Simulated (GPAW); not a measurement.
# Cost against accuracy in the optics of KSrCl3 (model structure)

How far do the settings move the optical read-outs of KSrCl3 (model structure)? The structure is a model built here, which may or may not match a known phase. It was built so: All Ca replaced by Sr and F replaced by Cl in the Pm-3m structure of KCaF3. The cell given below was relaxed beforehand with the unnamed code.

Method: DFT, RPBE, plane-wave PAW (GPAW data sets), scalar-relativistic, RPA, optical limit, in GPAW 26.7.0.

## 1. The starting structure

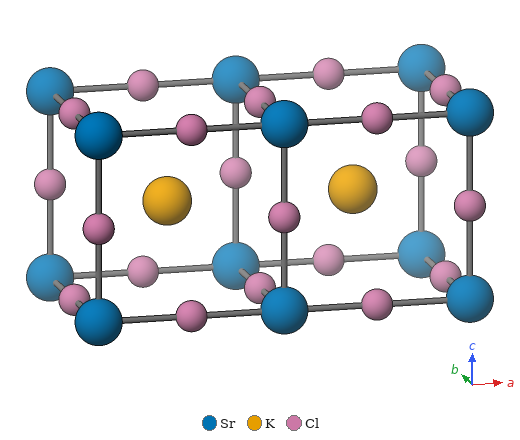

Start, viewed slightly off an axis; strontium blue, potassium orange, chlorine pink. 2×1×1 cells are drawn. Some periodic images of atoms are drawn too.

## 2. Ground state

First the ground state: is it a metal or has it a gap?

This step: DFT, RPBE, plane-wave PAW (GPAW data sets), scalar-relativistic, ground state (GPAW 26.7.0).

Input file gs.py:

```python
from ase import Atoms
from ase.dft.bandgap import bandgap
from gpaw import GPAW, PW, FermiDirac

atoms = Atoms(['Sr', 'K', 'Cl', 'Cl', 'Cl'],
              cell=[[5.78671591, 0.00000000, 0.00000000],
                    [0.00000000, 5.78671591, 0.00000000],
                    [0.00000000, 0.00000000, 5.78671591]],
              scaled_positions=[[1.00000000, 0.00000000, 0.00000000],
                                [0.50000000, 0.50000000, 0.50000000],
                                [0.50000000, 0.00000000, 0.00000000],
                                [1.00000000, 0.00000000, 0.50000000],
                                [1.00000000, 0.50000000, 0.00000000]],
              pbc=[True, True, True])
atoms.calc = GPAW(mode=PW(500), xc='RPBE', kpts={'size': (4, 4, 4), 'gamma': True},
                  occupations=FermiDirac(0.05), maxiter=150, txt='gs.txt')
print('energy (eV)', atoms.get_potential_energy())
print('Fermi level (eV)', atoms.calc.get_fermi_level())
print('valence electrons', atoms.calc.get_number_of_electrons())
print('gap (eV)', bandgap(atoms.calc, output=None)[0])
print('direct gap (eV)', bandgap(atoms.calc, direct=True, output=None)[0])
atoms.calc.write('gs.gpw')
```

Launch:

```console
$ OMP_NUM_THREADS=1 python gs.py
```

Numbers of over 12 decimals in the logs are rounded to 6 here.

Output:

```text
__  _  _
 | _ |_)|_||  |
 |__||  | ||/\| - 26.7.0

Versions:
  Python: 3.12.14
  ASE:    3.29.0
  Numpy:  2.5.5
  Scipy:  1.18.1
  Libxc:  7.0.0

Input parameters:
  mode=PW(ecut=500.0),
  kpts=MonkhorstPack(size=(4, 4, 4), gamma=True),
  maxiter=150,
  occupations=Occupations(name='fermi-dirac', width=0.05, fixmagmom=False),
  xc=XC(name='RPBE')

Diagonalizing LCAO Hamiltonian
Converting LCAO to pw mode
[...]
|         20 |         3.863 |     0.000 |
|         21 |         7.420 |     0.000 |

Gap: 4.564 eV
Transition (v -> c):
  (s=0, k=9, n=19, [0.50, 0.50, 0.50]) -> (s=0, k=0, n=20, [0.00, 0.00, 0.00])
Direct/indirect transitions are different
Direct gap: 4.794 eV
Transition at: (s=0, k=0, n=19, [0.00, 0.00, 0.00])

--- standard output ---
energy (eV) -18.553671
Fermi level (eV) 0.906183
valence electrons 40.0
gap (eV) 4.564279
direct gap (eV) 4.794487
[key lines of the parts left out:]
Converged in 9 steps
Free energy:     -18.553671
dipole moment: (-66.106286, -66.106286, -66.106286)  # |e|*Ang
```

Run time: 15 s. Hardware: 1 thread of Arm Neoverse V2, shared host; peak memory 0.2 GiB.

This step gave:

```
energy                 : -18.55 eV
Fermi energy           : 0.9062 eV
gap on the k-mesh      : 4.564 eV
direct gap on the mesh : 4.794 eV
electrons              : 40
```

There is a gap, 4.56 eV on this mesh (points off the mesh can give less), so no carriers' term is needed.

## 3. Bands for the response

The response needs many more empty bands than the density does.

This step: DFT, RPBE, plane-wave PAW (GPAW data sets), scalar-relativistic, bands at fixed density (GPAW 26.7.0).

Input file nscf.py:

```python
from ase.dft.bandgap import bandgap
from gpaw import GPAW, FermiDirac

calc = GPAW('gs.gpw').fixed_density(kpts={'size': (6, 6, 6), 'gamma': True}, nbands=55, convergence={'bands': 49},
                                    occupations=FermiDirac(0.001), txt='nscf.txt')
print('gap (eV)', bandgap(calc, output=None)[0])
print('direct gap (eV)', bandgap(calc, direct=True, output=None)[0])
calc.write('full.gpw', mode='all')
```

Launch:

```console
$ OMP_NUM_THREADS=1 python nscf.py
```

Output:

```text
Diagonalizing LCAO Hamiltonian
Converting LCAO to pw mode
convergence criteria:
- Maximum integral of absolute [eigenst]ate change: 4e-08 eV^2 / valence electron
maximum number of iterations: 150

SCF iterations
|iter     |      energy | eigst |  dens |
|iter:   1||             | +3.28 |       |
|iter:   2||             | +1.94 |       |
|iter:   3||             | +1.11 |       |
[...]
|iter:  15||             | -6.73 |       |
|iter:  16||             | -7.12 |       |
|iter:  17||             | -7.51c|       |
SCF steps: 17
  __  _  _
 | _ |_)|_||  |
 |__||  | ||/\| - 26.7.0

Versions:
  Python: 3.12.14
  ASE:    3.29.0
  Numpy:  2.5.5
  Scipy:  1.18.1
  Libxc:  7.0.0

Input parameters:
  mode=PW(ecut=500.0),
  convergence={'bands': 49},
  gpts=array([30, 30, 30]),
  kpts=MonkhorstPack(size=(6, 6, 6), gamma=True),
  maxiter=150,
  nbands=55,
  occupations=Occupations(name='fermi-dirac', width=0.001, fixmagmom=False),
  parallel={},
  xc=XC(name='RPBE')

--- standard output ---
gap (eV) 4.564279
direct gap (eV) 4.794487
```

Run time: 1.9 min. Hardware: 1 thread; peak memory 0.3 GiB.

## 4. Dielectric function, RPA

Local fields let the induced charge screen the field inside the cell, which as a rule lowers ε, most along directions where the density is uneven.

This step: DFT, RPBE, plane-wave PAW (GPAW data sets), scalar-relativistic, RPA, optical limit (GPAW 26.7.0).

Input file df.py:

```python
from gpaw.response.df import DielectricFunction

df = DielectricFunction('full.gpw', frequencies={'type': 'nonlinear', 'domega0': 0.03, 'omega2': 8},
                        ecut=30,
                        eta=0.05,
                        nbands=49,
                        txt='df.txt')
for direction in ['x']:
    df.get_dielectric_function(xc='RPA', direction=direction, filename=f'df_{direction}.csv')
```

Launch:

```console
$ OMP_NUM_THREADS=1 python df.py
```

Output:

```text
Using integrator: PointIntegrator
NonLinearFrequencyDescriptor(from 0.000 to 48.339 eV, 461 points)
Nonperiodic BCs:  [False False False]
Using integrator: PointIntegrator
NonLinearFrequencyDescriptor(from 0.000 to 48.339 eV, 461 points)
Nonperiodic BCs:  [False False False]

Calculating chi0 body with:
    Ground state adapter containing:
    Number of spins: 1
    Number of kpoints: 216
    Number of irreducible kpoints: 20
    Number of completely occupied states: 20
    Number of partially occupied states: 20

    Linear response parametrization:
    q_c: [0.0, 0.0, 0.0]
[...]
Calculating chi0 optical extensions with:
    Ground state adapter containing:
    Number of spins: 1
    Number of kpoints: 216
    Number of irreducible kpoints: 20
    Number of completely occupied states: 20
    Number of partially occupied states: 20

    Linear response parametrization:
    Number of frequency points: 461
    Planewave cutoff: 30.0
    Number of bands: 49
    Number of planewaves: 81
    Broadening (eta): 0.05
Integrating chi0 head and wings.

Symmetries of q_c:
    Direct symmetries (Uq -> q): 48
    Indirect symmetries (TUq -> q): 0
In total 48 allowed symmetries.

20 groups of equivalent kpoints. 90.740741% reduction.

Integral kind: spectral function wings
```

Run time: 15 s. Hardware: 1 thread; peak memory 0.4 GiB.

This step gave:

| Property | Result |
| --- | --- |
| electronic dielectric constant ε∞, mean over x, y and z (by symmetry where fewer were run) | 2.099 |

The Im ε, E ∥ x has structure finer than the step of the table below, so its rows give means over 0.5 eV, whole bins alone (the curve runs from 0 to 10.4 eV). Peaks (eV: height): 5.97: 0.934, 6.99: 2.11, 7.55: 3.45, 8.96: 2.41, 9.62: 2.64.

Sum at mesh points, not converged in k; values under the direct gap are tails of Lorentzian lines. Im ε, E ∥ x against photon energy; means over each step:

```
photon energy (eV)  Im ε, E ∥ x
               0.5       6.6e-4
               1.0      0.00136
               1.5      0.00214
               2.0      0.00306
               2.5      0.00421
               3.0      0.00577
               3.5      0.00811
               4.0       0.0124
               4.5       0.0319
               5.0        0.244
               5.5        0.440
               6.0        0.643
               6.5        0.706
               7.0         1.68
               7.5         2.84
               8.0         1.75
               8.5         1.36
               9.0         1.89
               9.5         2.27
              10.0         1.32
```

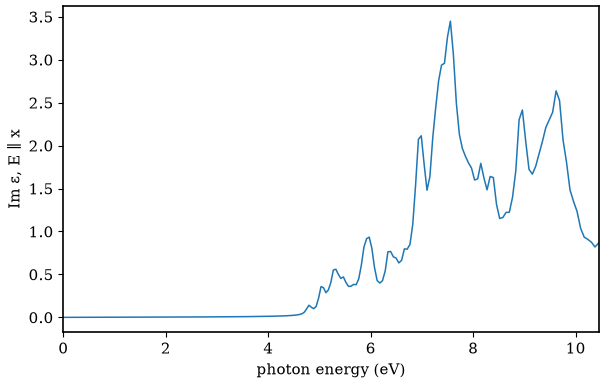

Im ε, E ∥ x against photon energy.

## 5. Bootstrap kernel with scissors of 0.5 eV

The bootstrap kernel takes its long-range strength from the dielectric function itself, with no typed parameter.

This step: DFT, RPBE, plane-wave PAW (GPAW data sets), scalar-relativistic, linear-response TDDFT with the bootstrap kernel, optical limit (GPAW 26.7.0).

Edit df.py of step 4 so:

```diff
@@ -6,4 +6,5 @@
                         nbands=49,
+                        eshift=0.5,
                         txt='df.txt')
 for direction in ['x']:
-    df.get_dielectric_function(xc='RPA', direction=direction, filename=f'df_{direction}.csv')
+    df.get_dielectric_function(xc='Bootstrap', direction=direction, filename=f'df_{direction}.csv')
```

Launch:

```console
$ OMP_NUM_THREADS=1 python df.py
```

Output:

```text
Using integrator: PointIntegrator
NonLinearFrequencyDescriptor(from 0.000 to 48.339 eV, 461 points)
Nonperiodic BCs:  [False False False]
Using integrator: PointIntegrator
NonLinearFrequencyDescriptor(from 0.000 to 48.339 eV, 461 points)
Nonperiodic BCs:  [False False False]

Calculating chi0 body with:
    Ground state adapter containing:
    Number of spins: 1
    Number of kpoints: 216
    Number of irreducible kpoints: 20
    Number of completely occupied states: 20
    Number of partially occupied states: 20

    Linear response parametrization:
    q_c: [0.0, 0.0, 0.0]
[...]
Calculating chi0 optical extensions with:
    Ground state adapter containing:
    Number of spins: 1
    Number of kpoints: 216
    Number of irreducible kpoints: 20
    Number of completely occupied states: 20
    Number of partially occupied states: 20

    Linear response parametrization:
    Number of frequency points: 461
    Planewave cutoff: 30.0
    Number of bands: 49
    Number of planewaves: 81
    Broadening (eta): 0.05
Integrating chi0 head and wings.

Symmetries of q_c:
    Direct symmetries (Uq -> q): 48
    Indirect symmetries (TUq -> q): 0
In total 48 allowed symmetries.

20 groups of equivalent kpoints. 90.740741% reduction.

Integral kind: spectral function wings
```

It took 15 s on 1 thread; peak memory 0.4 GiB.

Numbers from this step:

| Quantity | Value |
| --- | --- |
| electronic dielectric constant ε∞, mean over x, y and z (by symmetry where fewer were run) | 2.631 |

The Im ε has structure finer than the step of the table below, so its rows give means over 0.5 eV, whole bins alone (the curve runs from 0 to 10.4 eV). Peaks (eV: height): base run 5.97: 0.934, 6.99: 2.11, 7.55: 3.45, 8.96: 2.41, 9.62: 2.64; bootstrap kernel with scissors of 0.5 eV 6.33: 4.26, 7.27: 9.23, 7.67: 5.44, 9.35: 3.01.

The runs together. Table of Im ε by photon energy; means over each step:

```
photon energy (eV)  base run  bootstrap kernel with scissors of 0.5 eV
               0.5    6.6e-4                                   0.00128
               1.0   0.00136                                   0.00264
               1.5   0.00214                                   0.00418
               2.0   0.00306                                   0.00602
               2.5   0.00421                                   0.00837
               3.0   0.00577                                    0.0116
               3.5   0.00811                                    0.0163
               4.0    0.0124                                    0.0243
               4.5    0.0319                                    0.0408
               5.0     0.244                                     0.134
               5.5     0.440                                      1.24
               6.0     0.643                                      2.07
               6.5     0.706                                      3.03
               7.0      1.68                                      5.26
               7.5      2.84                                      5.67
               8.0      1.75                                      2.53
               8.5      1.36                                      1.76
               9.0      1.89                                      1.81
               9.5      2.27                                      2.21
              10.0      1.32                                      1.72
```

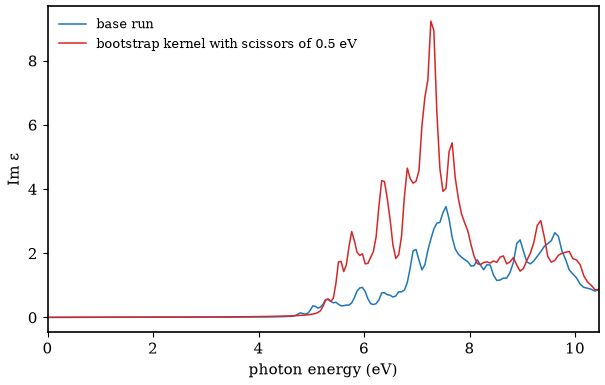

Im ε against photon energy.

ε∞ goes from 2.10 to 2.63, at about the same cost with the bands' step included (this step alone took 15 s, against 15 s). Kernel and scissors change together here, so their effects are mixed.

## 6. ALDA kernel

ALDA on top of RPA lets exchange and correlation respond too.

This step: DFT, RPBE, plane-wave PAW (GPAW data sets), scalar-relativistic, linear-response TDDFT with the ALDA kernel, optical limit (GPAW 26.7.0).

Input file df.py:

```python
from gpaw.response.df import DielectricFunction

df = DielectricFunction('full.gpw', frequencies={'type': 'nonlinear', 'domega0': 0.03, 'omega2': 8},
                        ecut=30,
                        eta=0.05,
                        nbands=49,
                        txt='df.txt')
for direction in ['x']:
    df.get_dielectric_function(xc='ALDA', direction=direction, filename=f'df_{direction}.csv')
```

Launch:

```console
$ OMP_NUM_THREADS=1 python df.py
```

Output:

```text
Using integrator: PointIntegrator
NonLinearFrequencyDescriptor(from 0.000 to 48.339 eV, 461 points)
Nonperiodic BCs:  [False False False]
Using integrator: PointIntegrator
NonLinearFrequencyDescriptor(from 0.000 to 48.339 eV, 461 points)
Nonperiodic BCs:  [False False False]

Calculating chi0 body with:
    Ground state adapter containing:
    Number of spins: 1
    Number of kpoints: 216
    Number of irreducible kpoints: 20
    Number of completely occupied states: 20
    Number of partially occupied states: 20

    Linear response parametrization:
    q_c: [0.0, 0.0, 0.0]
[...]
Calculating chi0 optical extensions with:
    Ground state adapter containing:
    Number of spins: 1
    Number of kpoints: 216
    Number of irreducible kpoints: 20
    Number of completely occupied states: 20
    Number of partially occupied states: 20

    Linear response parametrization:
    Number of frequency points: 461
    Planewave cutoff: 30.0
    Number of bands: 49
    Number of planewaves: 81
    Broadening (eta): 0.05
Integrating chi0 head and wings.

Symmetries of q_c:
    Direct symmetries (Uq -> q): 48
    Indirect symmetries (TUq -> q): 0
In total 48 allowed symmetries.

20 groups of equivalent kpoints. 90.740741% reduction.

Integral kind: spectral function wings
```

It took 19 s on 1 thread; peak memory 0.9 GiB.

Read-outs, printed or worked out from the files:

| Quantity | Value |
| --- | --- |
| electronic dielectric constant ε∞, mean over x, y and z (by symmetry where fewer were run) | 2.280 |

The Im ε has structure finer than the step of the table below, so its rows give means over 0.5 eV, whole bins alone (the curve runs from 0 to 10.4 eV). Peaks (eV: height): base run 5.97: 0.934, 6.99: 2.11, 7.55: 3.45, 8.96: 2.41, 9.62: 2.64; ALDA kernel 5.92: 1.16, 6.93: 2.91, 7.50: 4.05, 8.89: 2.94, 9.62: 2.86.

The runs together. Im ε against photon energy; means over each step:

```
photon energy (eV)  base run  ALDA kernel
               0.5    6.6e-4       8.0e-4
               1.0   0.00136      0.00165
               1.5   0.00214      0.00260
               2.0   0.00306      0.00372
               2.5   0.00421      0.00512
               3.0   0.00577      0.00702
               3.5   0.00811      0.00988
               4.0    0.0124       0.0150
               4.5    0.0319       0.0379
               5.0     0.244        0.288
               5.5     0.440        0.532
               6.0     0.643        0.807
               6.5     0.706        0.901
               7.0      1.68         2.37
               7.5      2.84         3.37
               8.0      1.75         1.88
               8.5      1.36         1.56
               9.0      1.89         2.38
               9.5      2.27         2.52
              10.0      1.32         1.30
```

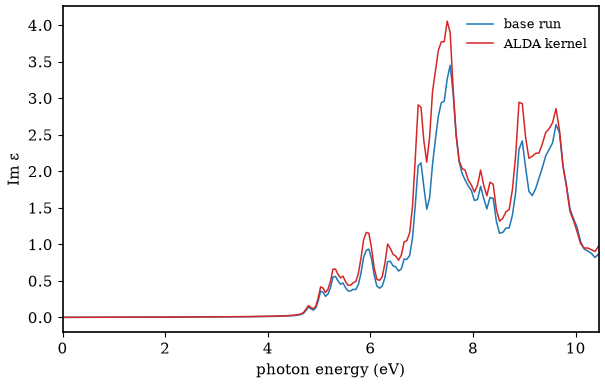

Im ε, plotted against photon energy.

ε∞ goes from 2.10 to 2.28, at about the same cost with the bands' step included (this step alone took 19 s, against 15 s).

## 7. Local-field cutoff, 100 eV

The size of the dielectric matrix is changed.

This step: DFT, RPBE, plane-wave PAW (GPAW data sets), scalar-relativistic, RPA, optical limit (GPAW 26.7.0).

Input file df.py:

```python
from gpaw.response.df import DielectricFunction

df = DielectricFunction('full.gpw', frequencies={'type': 'nonlinear', 'domega0': 0.03, 'omega2': 8},
                        ecut=100,
                        eta=0.05,
                        nbands=49,
                        txt='df.txt')
for direction in ['x']:
    df.get_dielectric_function(xc='RPA', direction=direction, filename=f'df_{direction}.csv')
```

Launch:

```console
$ OMP_NUM_THREADS=1 python df.py
```

Output:

```text
Using integrator: PointIntegrator
NonLinearFrequencyDescriptor(from 0.000 to 48.339 eV, 461 points)
Nonperiodic BCs:  [False False False]
Using integrator: PointIntegrator
NonLinearFrequencyDescriptor(from 0.000 to 48.339 eV, 461 points)
Nonperiodic BCs:  [False False False]

Calculating chi0 body with:
    Ground state adapter containing:
    Number of spins: 1
    Number of kpoints: 216
    Number of irreducible kpoints: 20
    Number of completely occupied states: 20
    Number of partially occupied states: 20

    Linear response parametrization:
    q_c: [0.0, 0.0, 0.0]
[...]
Calculating chi0 optical extensions with:
    Ground state adapter containing:
    Number of spins: 1
    Number of kpoints: 216
    Number of irreducible kpoints: 20
    Number of completely occupied states: 20
    Number of partially occupied states: 20

    Linear response parametrization:
    Number of frequency points: 461
    Planewave cutoff: 100.0
    Number of bands: 49
    Number of planewaves: 461
    Broadening (eta): 0.05
Integrating chi0 head and wings.

Symmetries of q_c:
    Direct symmetries (Uq -> q): 48
    Indirect symmetries (TUq -> q): 0
In total 48 allowed symmetries.

20 groups of equivalent kpoints. 90.740741% reduction.

Integral kind: spectral function wings
```

It took 79 s on 1 thread; peak memory 4.7 GiB.

Numbers from this step:

* electronic dielectric constant ε∞, mean over x, y and z (by symmetry where fewer were run): 2.077

The Im ε has structure finer than the step of the table below, so its rows give means over 0.5 eV, whole bins alone (the curve runs from 0 to 10.4 eV). Peaks (eV: height): base run 5.97: 0.934, 6.99: 2.11, 7.55: 3.45, 8.96: 2.41, 9.62: 2.64; local-field cutoff, 100 eV 5.97: 0.930, 6.99: 2.12, 7.55: 3.66, 8.96: 2.17, 9.68: 2.61.

The runs together. Table of Im ε by photon energy; means over each step:

```
photon energy (eV)  base run  local-field cutoff, 100 eV
               0.5    6.6e-4                      6.5e-4
               1.0   0.00136                     0.00135
               1.5   0.00214                     0.00212
               2.0   0.00306                     0.00302
               2.5   0.00421                     0.00416
               3.0   0.00577                     0.00570
               3.5   0.00811                     0.00801
               4.0    0.0124                      0.0122
               4.5    0.0319                      0.0310
               5.0     0.244                       0.231
               5.5     0.440                       0.425
               6.0     0.643                       0.633
               6.5     0.706                       0.705
               7.0      1.68                        1.65
               7.5      2.84                        2.96
               8.0      1.75                        1.91
               8.5      1.36                        1.32
               9.0      1.89                        1.73
               9.5      2.27                        2.02
              10.0      1.32                        1.47
```

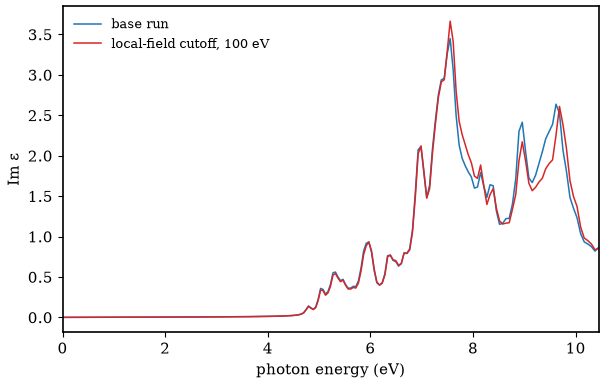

Im ε, plotted against photon energy.

ε∞ goes from 2.10 to 2.08, at 1.5 times the base run's time with the bands' step included (this step alone took 79 s, against 15 s).

[end of part 1 of 2]

[Machine, clock and banner lines and Python warnings are left out of the logs.]

[Logs are printed without paths, hosts, clocks, repeated set-up lines and the standing remarks that a program may print on its own settings, such as how far it seeks lower states.]

[Hosts, paths, dates, database ids (printed as entryN), source tags and the programs' standing remarks are cut or masked in the printed files.]
